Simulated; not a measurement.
## Energy of Ti$_{2}$O along an even scaling of the cell

System: Ti$_{2}$O (3 atoms in the cell).
Method: Kohn-Sham DFT of a periodic cell, PBEsol, built-in PAW, no spin polarisation.

The 6 runs differ only in the geometry, by an even scaling of the cell at fixed fractional positions. The structure derives from an entry of the Crystallography Open Database.

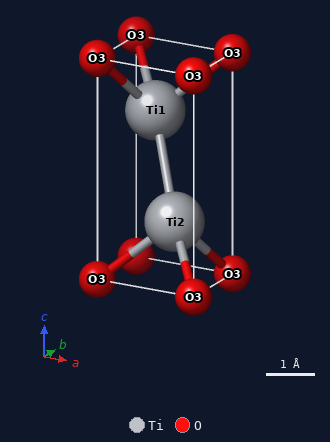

Figure 1. The structure of run 4 (ball-and-stick view of the cell of the calculation, seen slightly off an axis; atoms are numbered from 1 in the order of the input).

**Input of run 4**
```yaml
crystal:
  lattice:
    - [2.9194, 0.0, 0.0]
    - [-1.4597, 2.5282745638, 0.0]
    - [0.0, 0.0, 4.713]
  atoms:
    - { symbol: Ti, position: [0.3333333333, 0.6666666667, 0.72126] }
    - { symbol: Ti, position: [0.6666666667, 0.3333333333, 0.27874] }
    - { symbol: O, position: [0.0, 0.0, 0.0] }
hamiltonian:
  xc: pbesol
  pseudopotentials: { kind: paw }
kpoints:
  mp_grid: { grid: [10, 10, 6] }
scf:
  occupations: { method: fermi_dirac, width: 0.05 }
output:
  forces: true
  stress: true
  eigenvalues: true
```

Command:
```bash
dft run input.yaml --threads 2 --pin off --max-ram 5632MiB --backend cpu --events-out ev --progress --plain --runs-dir out
```

Run 2 differs from it as follows:
```diff
-    - [2.9194, 0.0, 0.0]
-    - [-1.4597, 2.5282745638, 0.0]
-    - [0.0, 0.0, 4.713]
+    - [2.8799438119, 0.0, 0.0]
+    - [-1.439971906, 2.4941045026, 0.0]
+    - [0.0, 0.0, 4.6493030025]
```

**Results, with one run withheld**

| run | volume per atom (Å³) | free energy per atom, from the lowest run given (meV) | pressure (GPa) |
| --- | --- | --- | --- |
| 1 | 10.900 | 54.06 | 19.70 |
| 2 | 11.132 | ? | ? |
| 3 | 11.364 | 13.04 | 9.01 |
| 4 | 11.596 | 3.37 | 4.44 |
| 5 | 11.828 | 0.00 | 0.31 |
| 6 | 12.291 | 9.71 | −6.78 |

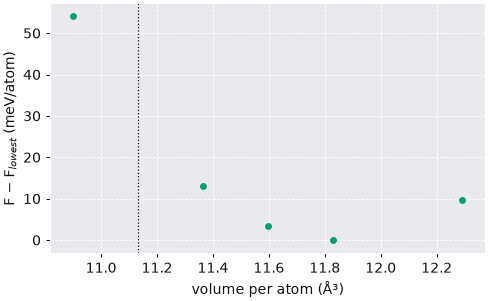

Figure 2. Free energy per atom of the runs given; the dotted line marks run 2.

Estimate the energy of run 2 from the others.

A cubic polynomial in V^(−2/3) (the Birch–Murnaghan form), fitted to the 5 runs given, misses them by under 0.01 meV per atom. With x = V^(−2/3) − 0.19537 Å⁻², it reads F = 3.8254 + 2623 x + 4.4826e+05 x² + 2.3639e+05 x³ (meV per atom). At run 2 it gives 29.68 meV per atom, and the run itself gives 29.71. The slope of the fit gives a pressure −dF/dV of 14.07 GPa there, and the run prints 14.08 GPa. The fit has its minimum at 11.846 Å³ per atom, where V d²F/dV² gives 199 GPa. Cell shape and fractional positions are held, so this is the stiffness under even scaling; the relaxed bulk modulus wasn't computed.

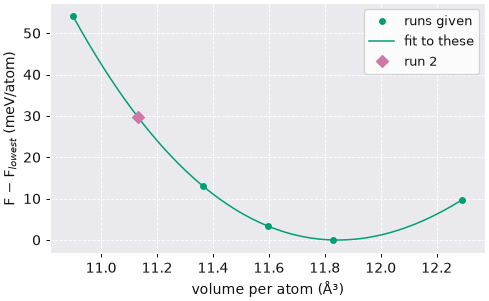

Figure 3. The fit and the withheld run.

**Output, shortened to warnings, some set-up lines, iterations and results (run 2)**
```
Basis set: ecut = 420 eV, 663 PW (Γ), exchange–correlation on 40×40×64 points (8 copies of the dense FFT grid, shifted against one another)
Symmetry: 12 space group operations
k-points: 72 of 600
Initial density: superposition of atomic densities (neutral atoms: chi_scale 0, normalization atom), corrected by the library's trained network
[...]
SCF iter   1: F=—  HF=-5511.667366 eV  |F-HF|=—  |Δ(HF+E_count)|=         —  Δρ=1.48e-2  dr2=7.63e-2  ethr=1.77e-3  ⟨swp⟩=4.2  Hψ=5151  notcnv=0
SCF iter   2: F=—  HF=-5511.653577 eV  |F-HF|=—  |Δ(HF+E_count)|=   1.38e-2  Δρ=7.24e-3  dr2=2.61e-2  ethr=2.54e-4  ⟨swp⟩=2.0  Hψ=2214  notcnv=0
SCF iter   3: F=—  HF=-5511.647664 eV  |F-HF|=—  |Δ(HF+E_count)|=   5.91e-3  Δρ=1.72e-3  dr2=1.79e-3  ethr=8.72e-5  ⟨swp⟩=2.0  Hψ=2097  notcnv=0
SCF iter   4: F=—  HF=-5511.647200 eV  |F-HF|=—  |Δ(HF+E_count)|=   4.64e-4  Δρ=4.34e-4  dr2=5.49e-5  ethr=5.95e-6  ⟨swp⟩=2.0  Hψ=2125  notcnv=0
SCF iter   5: F=—  HF=-5511.647164 eV  |F-HF|=—  |Δ(HF+E_count)|=   3.54e-5  Δρ=1.40e-4  dr2=5.46e-6  ethr=1.83e-7  ⟨swp⟩=2.0  Hψ=2129  notcnv=0
SCF iter   6: F=—  HF=-5511.647164 eV  |F-HF|=—  |Δ(HF+E_count)|=   1.50e-7  Δρ=2.92e-5  dr2=8.22e-8  ethr=3.33e-10  ⟨swp⟩=3.1  Hψ=5933  notcnv=0
SCF iter   7: F=-5511.647164 eV  HF=-5511.647164 eV  |F-HF|=3.57e-9  |Δ(HF+E_count)|=   1.63e-7  Δρ=5.43e-6  dr2=4.57e-9  ethr=2.74e-10  ⟨swp⟩=4.1  Hψ=4949  notcnv=0
SCF 1 converged in 7 iterations: F = -5511.647164 eV  dr2 = 4.57e-9
SCF converged after 7 iterations
Free energy (F): -5511.647164 eV
Harris-Foulkes:  -5511.647164 eV  (|F-HF|=3.57e-9)
Internal energy: -5511.640098 eV  (E = F + TS)
E sigma→0 (E₀):  -5511.643631 eV
Entropy (-TS):   -0.007067 eV (-2.356 meV/atom)
Fermi energy:    16.717557 eV
--- Per-component energies (eV) ---
  E_band       = -214.944552
  E_kinetic    = 728.926208
  E_local      = -1612.157693  (includes V_loc(G=0)·N_el)
  E_nonlocal   = 66.045083
  E_hartree    = 660.653621
  E_xc         = -270.202185
  E_vxc        = -341.866541  (∫ρ·V_xc dr)
  E_paw        = -2197.843160  (= ΣΔE_a)
  E_vpaw       = -377.198936  (= ΣTr[D̂ρ^β])
  E_aug_tail   = 0.002623  (compensation charges beyond the density's cutoff)
  E_ewald      = -2887.378652
  E_core_change = 0.314057  (= ΣΔE_core)
  E_smearing   = -0.007067  (= −TS)
  E_closure    = -0.000000  (closes the sum)
  Σ components = -5511.647164   (vs F -5511.647164, Δ=0.00e0)
--- Forces (eV/Å), atoms counted from 1 ---
  atom   1  Ti    -0.00000000    -0.00000000     1.36011904
  atom   2  Ti    -0.00000000     0.00000000    -1.36011904
  atom   3  O      0.00000000     0.00000000     0.00000000
  max |Σ_I F_I| component: 3.70e-17 eV/Å
--- Stress (GPa, compression-positive) ---
       12.133891       0.000000      -0.000000
        0.000000      12.133891      -0.000000
       -0.000000      -0.000000      17.973577
  P = ⅓ Tr σ = 14.0805 GPa (140.805 kbar)
```
